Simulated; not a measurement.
# V_S-H in ZnS (F-43m), charge 0, part 2 of 2

Wanted: the geometry of V_S-H at charge 0 in ZnS (F-43m), and the states that it brings. We take a cell of 54 host atoms with 1 S taken out and 1 H put in.

Plane-wave PAW DFT, r2SCAN; relaxation and single points of a defect supercell.

So far: Starting point; Relaxation, r2SCAN.

**2. Relaxation, r2SCAN (continued)**

Level of this step: plane-wave PAW DFT, r2SCAN; relaxation of all atoms of a defect supercell; PAW set soft_1.

The steps of the relaxation:

```
step  energy less that of the first step (eV)  largest force component (eV/Å)
   1                                   0.0000                          0.7596
   2                                  -0.5320                          0.3625
   3                                  -0.6914                          0.1179
   4                                  -0.7104                          0.0663
   5                                  -0.7196                          0.1026
   6                                  -0.7577                          0.1744
   7                                  -0.8075                          0.1477
   8                                  -0.8151                          0.3950
   9                                  -0.8377                          0.2351
  10                                  -0.8695                          0.1018
  11                                  -0.8761                          0.0415
  12                                  -0.8779                          0.0150
```

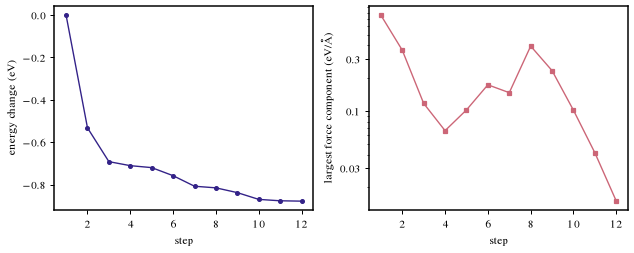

Energy and largest force along the relaxation.

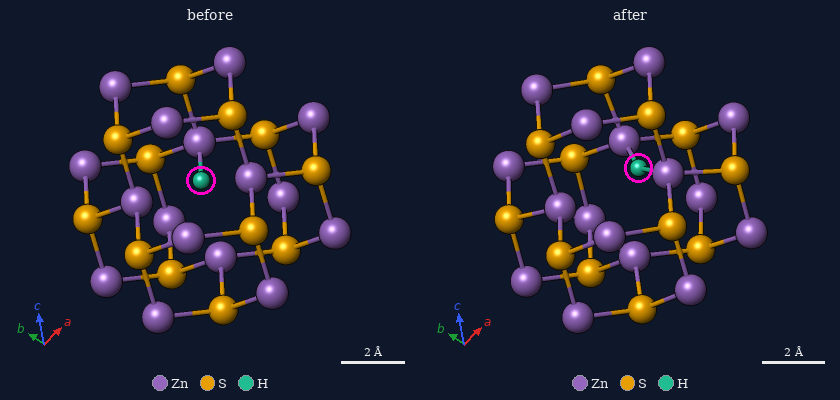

Before and after: the atoms that start within 5 Å of the centre. H54, which moves most, is ringed if it is among them.

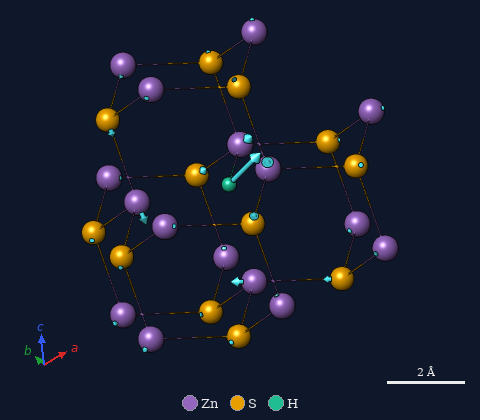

Displacements in the relaxation from the typed sites near the centre, exaggerated, the mean shift taken out; the longest in the cell stands for 0.79 Å.

The atoms that moved most (Å, from the sites as typed, ahead of the random displacement, the mean shift of all atoms taken out):

```
atom      dx      dy      dz  length
 H54  -0.320   0.655  -0.317   0.795
Zn28   0.182   0.071   0.184   0.269
Zn16  -0.153  -0.126   0.127   0.235
Zn32   0.121  -0.126  -0.148   0.229
Zn34  -0.128   0.133  -0.128   0.225
  S4   0.109   0.078   0.110   0.174
 S47  -0.079  -0.092   0.091   0.152
 S25   0.091  -0.089  -0.080   0.151
```

The largest force component ends at 0.0150 eV/Å, within the tolerance of 0.02 eV/Å. The energy fell by 0.88 eV, counted from the randomly displaced start.

Neighbours of the ideal centre at the end:

```
atom  distance (Å)
 H54         1.022
Zn28         2.177
Zn32         2.258
Zn16         2.260
Zn34         2.269
  S4         3.662
 S25         3.686
 S15         3.688
 S47         3.698
```

Neighbours of the added atoms: H54: Zn34 1.72, Zn28 1.76, Zn16 3.02 Å.

**3. Single point on the relaxed structure**

Defect states can disperse in a cell of this size, so the energy is taken again at a 2×2×2 shifted mesh, on the relaxed structure. This run also reports how far each state near the gap is spread, and the spin density at the nuclei.

The sampling is now a 2×2×2 shifted mesh.

q0_M1.point/input.yaml reads:

```yaml
crystal:
  checkpoint: "../q0_M1.relax.run"
  host: checkpoint
basis:
  ecutwfc: 500
  xc_grid: 2
hamiltonian:
  xc: r2scan
  pseudopotentials: { kind: paw, paw: { folder: soft_1 } }
kpoints:
  mp_grid: { grid: [2, 2, 2], shift: [0.5, 0.5, 0.5] }
magnetization:
  spin_polarized: true
  initial_magnetization: 1
  spin_locking: { lock_magnetization: hard }
scf:
  occupations: { method: fermi_dirac, width: 0.01 }
  max_iter: 100
output:
  forces: true
  eigenvalues: true
  charged_corrections:
    epsilon: 6.09
    static_epsilon: 9.21
    defect_position: [0.25, 0.583333, 0.583333]
  eigenstates: { localisation: true }
  populations: true
  efg: {}
checkpoint:
  read: "../q0_M1.relax.run"
  write: "../q0_M1.point.run"
  compress: false
  write_wavefunctions: false
  write_every: 100000
```

Command:

```sh
> dft run input.yaml --threads 4 --pin off --max-ram 15073MiB --backend cpu --events-out ev --progress --plain --runs-dir out
```

Numbers of over 12 decimals in the logs are rounded to 6 here.

The program printed:

```text
[...]
crystal.checkpoint: the structure is that of <dir>, a `relax` run, at its step 12: its result, under r2scan at a charge of 0 e; 54 atoms read, 0 with a starting moment; crystal.structure_sha256 for this input is
[...]
Crystal: 54 atoms, lattice volume = 1057.178 Å³
Basis set: ecut = 500 eV, 26813 PW (Γ), exchange–correlation on 180×180×180 points (8 copies of the dense FFT grid, shifted against one another)
Bands: 295, of which v1, the nominal top of the filled ones, is band 241 counted from 1 (240 counted from 0)
Symmetry: 1 space group operations
[...]
k-points: 4 of 8 (time reversal used)
[...]
Stability of the state it starts from, as read at its close in the collinear treatment: not read, because the mixer in use, unlike msr1, does not test its closes by its own steps (another_mixer); its run was given moments
Starting moments: Σ|m| = 1 μB on 54 of 54 sites; this step starts from the density that it was given
[...]
SCF iter  12: F=-113408.811539 eV  HF=-113408.811539 eV  |F-HF|=9.46e-10  |Δ(HF+E_count)|=   3.27e-9  Δρ=7.13e-7 (↑6.80e-7 ↓7.13e-7)  dr2=1.63e-8  dr2_τ=6.55e-11  dr2_m=1.49e-10  M=1.000 μB ∫|m|=1.102 μB  ethr=6.82e-12  ⟨swp⟩=3.0  Hψ=6029  notcnv=0
SCF 1 converged in 12 iterations: F = -113408.811539 eV  dr2 = 1.63e-8
[...]
this state was not tested for a lower state beside it, because the mixer in use, unlike msr1, does not test its closes by its own steps (another_mixer; see scf.mixing.algorithm and scf.lower_state_search)
SCF converged after 12 iterations
Magnetization: 1.0000 μB (241.0000 up, 240.0000 down)
Absolute magnetization: 1.1169 μB (∫|ρ↑−ρ↓|, with the PAW one-centre terms)
[...]
Per-site moments (μB) at R_I (Å): [(-1.9166734967846985e-5, 0.959814), (0.000866357, 0.961992), (-0.000317094, 0.960904), [... 51 left out ...]
Free energy (F): -113408.811539 eV
[...]
Internal energy: -113408.811539 eV  (E = F + TS)
E sigma→0 (E₀):  -113408.811539 eV
Fermi energy:    7.448465 (↑ 7.715284, ↓ 6.558026) eV
[...]
--- Forces (eV/Å), atoms counted from 1 ---
  atom   1  Zn     0.02773389     0.02760342     0.02181036
  atom   2  S     -0.01815456    -0.02668563    -0.02870334
  [... 1 atom left out ...]
  atom   4  S     -0.02635432    -0.06555058    -0.02945506
  [... 10 atoms left out ...]
  atom  15  S      0.00030626    -0.03273454     0.00171762
  atom  16  Zn     0.00059920    -0.03701690     0.10274131
  [... 4 atoms left out ...]
  atom  21  S     -0.02047038    -0.01232907    -0.01192287
  [... 3 atoms left out ...]
  atom  25  S     -0.03703355     0.03878106     0.00243557
  [... 2 atoms left out ...]
  atom  28  Zn     0.04201732     0.09316678     0.03985395
  [... 3 atoms left out ...]
  atom  32  Zn     0.10910784    -0.04490280    -0.00438019
  [... 1 atom left out ...]
  atom  34  Zn    -0.00162072     0.01483120     0.00699654
  [... 12 atoms left out ...]
  atom  47  S     -0.00628351     0.04113174    -0.02920414
  [... 6 atoms left out ...]
  atom  54  H     -0.09117177    -0.04181886    -0.09051589
  max |Σ_I F_I| component: 9.96e-4 eV/Å
--- PAW observables at the nuclei: V_zz in 10²¹ V/m², potentials from the cell's mean, atoms counted from 1 ---
  [... 6 lines on atoms farther from the defect left out ...]
  atom   4  S  V_zz =    +2.761318   η = 0.1516   by run symmetry: allowed
            electrostatic potential = -1632.399815 V   contact ρ = 19866.317637 e/Å³   contact ρ_s (e/Å³): all electrons +0.113009, valence +0.110058
  [... 20 lines on atoms farther from the defect left out ...]
  atom  15  S  V_zz =    +2.421264   η = 0.0209   by run symmetry: allowed
[...]
atom  16  Zn V_zz =    +4.570179   η = 0.8462   by run symmetry: allowed
[...]
atom  21  S  V_zz =    -0.824293   η = 0.9583   by run symmetry: allowed
[...]
atom  25  S  V_zz =    +2.243618   η = 0.2680   by run symmetry: allowed
[...]
atom  28  Zn V_zz =    +3.588211   η = 0.1666   by run symmetry: allowed
[...]
atom  32  Zn V_zz =    +4.728912   η = 0.7874   by run symmetry: allowed
[...]
atom  34  Zn V_zz =    +3.719053   η = 0.2708   by run symmetry: allowed
[...]
atom  47  S  V_zz =    +2.235536   η = 0.2831   by run symmetry: allowed
[...]
atom  54  H  V_zz =    +0.975980   η = 0.0449   by run symmetry: allowed
[...]
--- Band table (eV; the first three rows and the last of 8) ---
[...]
[... further k-points left out ...]
--- Löwdin populations: 54 sites ---
  site symbol       q [e]    m [muB]
     0     Zn     10.6753    -0.0000
     1      S      7.1331     0.0008
  [... 1 atom left out ...]
     3      S      7.1157     0.0030
  [... 10 atoms left out ...]
    14      S      7.1190     0.0012
    15     Zn     10.8845     0.2238
  [... 4 atoms left out ...]
    20      S      7.1365     0.0046
  [... 3 atoms left out ...]
    24      S      7.1347     0.0152
  [... 2 atoms left out ...]
    27     Zn     10.6850     0.0011
  [... 3 atoms left out ...]
    31     Zn     10.8808     0.2192
  [... 1 atom left out ...]
    33     Zn     10.6802     0.0036
  [... 12 atoms left out ...]
    46      S      7.1348     0.0154
  [... 6 atoms left out ...]
    53      H      1.5843     0.0275
  spilling = 0.010927 (of n_electrons = 481.000000)
```

Elapsed: 6.1 min, on 4 threads of Arm Neoverse V2, shared host; peak memory 8 GiB.

Under r2SCAN at a 2×2×2 shifted mesh the largest force component on this structure is 0.11 eV/Å, so it isn't at rest in these settings.

States next to the filling edge at the first k-point, on the run's own zero (eigenstates.tsv). The participation number counts the atoms that a state is spread over, of 54; bands count from 0.

```
spin  band  energy (eV)  occupation  participation  largest share on  share
down   234        4.726        1.00           36.3               S47   0.05
down   235        4.848        1.00           43.3               S23   0.04
down   236        4.889        1.00           37.5               S37   0.05
down   237        4.901        1.00           38.5               S47   0.04
down   238        5.275        1.00           36.6               S19   0.04
down   239        5.290        1.00           37.9               S23   0.04
down   240        7.843        0.00           11.3              Zn16   0.18
down   241        8.699        0.00           41.9              Zn34   0.06
down   242        8.924        0.00           22.2              Zn28   0.12
down   243        9.346        0.00           46.7              Zn22   0.04
down   244        9.423        0.00           13.4              Zn32   0.17
  up   235        4.833        1.00           41.8               S23   0.04
  up   236        4.880        1.00           37.6               S37   0.05
  up   237        4.889        1.00           38.0               S47   0.05
  up   238        5.267        1.00           36.2               S19   0.04
  up   239        5.272        1.00           36.9               S23   0.04
  up   240        6.981        1.00            8.3              Zn16   0.22
  up   241        8.594        0.00           37.0              Zn34   0.07
  up   242        8.896        0.00           25.4              Zn28   0.11
  up   243        9.072        0.00            8.7              Zn32   0.22
  up   244        9.336        0.00           47.9              Zn22   0.03
  up   245        9.563        0.00           47.7              Zn48   0.05
```

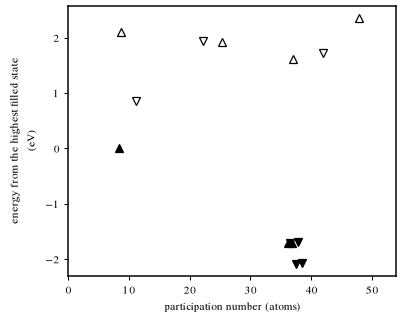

States next to the filling edge at the first k-point: energy against spread. Filled marks are occupied, open marks empty; triangles up and down are the spins.

Under r2SCAN at the first k-point of a 2×2×2 shifted mesh, the highest filled state is spin up, spread over 8 of 54 atoms, and the lowest empty one, 0.86 eV above it, is spin down, spread over 11 of 54 atoms.

Valence electrons by atom (Löwdin), nearest atoms first, with the excess over far atoms of the same element, which can also hold differences between inequivalent host sites (the log counts sites from 0):

```
atom  distance from the centre (Å)  electrons  excess
 H54                          1.02      1.584       -
Zn28                          2.18     10.685   0.008
Zn32                          2.26     10.881   0.204
Zn16                          2.26     10.885   0.208
Zn34                          2.27     10.680   0.003
  S4                          3.66      7.116  -0.019
 S25                          3.69      7.135   0.000
 S15                          3.69      7.119  -0.015
```

The largest moments in the atoms' spheres: Zn16 0.07, Zn32 0.06, H54 0.04, S45 0.03, S8 0.03, S51 0.03 μB.

Isotropic hyperfine couplings from the contact spin densities (Fermi contact term with core polarisation, no dipolar part), the largest:

```
atom  isotope  distance from the centre (Å)  contact spin density (e/Å³)  A (MHz)
Zn16     67Zn                          2.26                         7.53    312.6
Zn32     67Zn                          2.26                         7.32    304.0
 H54       1H                          1.02                        0.153    101.3
Zn34     67Zn                          2.27                        0.714     29.6
 S45      33S                          3.86                        0.563     28.7
  S8      33S                          3.86                        0.556     28.3
 S51      33S                          3.84                        0.532     27.1
 S13      33S                          3.84                        0.526     26.8
Zn40     67Zn                          5.86                        0.355     14.8
Zn18     67Zn                          5.86                        0.352     14.6
```

From the caveats of place-levels on the r2SCAN run of this state at a 2×2×2 shifted mesh, each cut to its opening words:

- charge 0 (1 μB): flagged: stability check not made

**4. What came out**

```yaml
charge: 0
total_moment: 1.00 μB, locked in the input
energy_gained_in_the_first_finished_relaxation_of_this_state_as_set_up: 0.88 eV, from the start as set up
largest_displacement_from_the_places_given_at_the_start: 0.79 Å
atoms_nearest_to_the_centre: H 1.02, Zn 2.18, Zn 2.26, Zn 2.26, Zn 2.27, S 3.66, S 3.69, S 3.69, S 3.70 Å
highest_filled_state_at_the_first_k_point: spin up, spread over 8 of 54 atoms
lowest_empty_state_at_the_first_k_point: 0.86 eV above it, spin down, spread over 11 of 54 atoms
largest_contact_hyperfine_coupling: 313 MHz (67Zn, Zn16)
```

**Reading.** At charge 0 the cell relaxes by 0.88 eV from its start (a figure that depends in part on that start) in its first finished relaxation; after the last one (r2SCAN) atoms stand up to 0.79 Å from the places given at the start; at the first k-point the highest filled state is spread over 8 of 54 atoms and the lowest empty one lies 0.86 eV above it. place-levels (r2SCAN) holds charge 0 at 1 μB, and puts (+1/0) at 2.30 eV above the valence top, with a gap of 2.70 eV. The energy fell by 0.878 eV from the randomly displaced start; against the sites as typed, H54 ends farthest off, by 0.79 Å, once the mean shift is taken out. Keep in mind: r2SCAN makes the gap too small and tends to spread out bound carriers; force components of up to 0.11 eV/Å remain in a run at the final settings.

[Logs are printed without paths, hosts, clocks, repeated set-up lines and the standing remarks that a program may print on its own settings, such as how far it seeks lower states.]

[Hosts, paths, dates, database ids (printed as entryN), source tags and the programs' standing remarks are cut or masked in the printed files.]

[A defect's name tells the site on which it was built; relaxed atoms can leave that site.]

[For some hosts the program warned that the k-mesh of the response run may be too coarse for force constants and the static dielectric constant; such warnings are not shown here.]
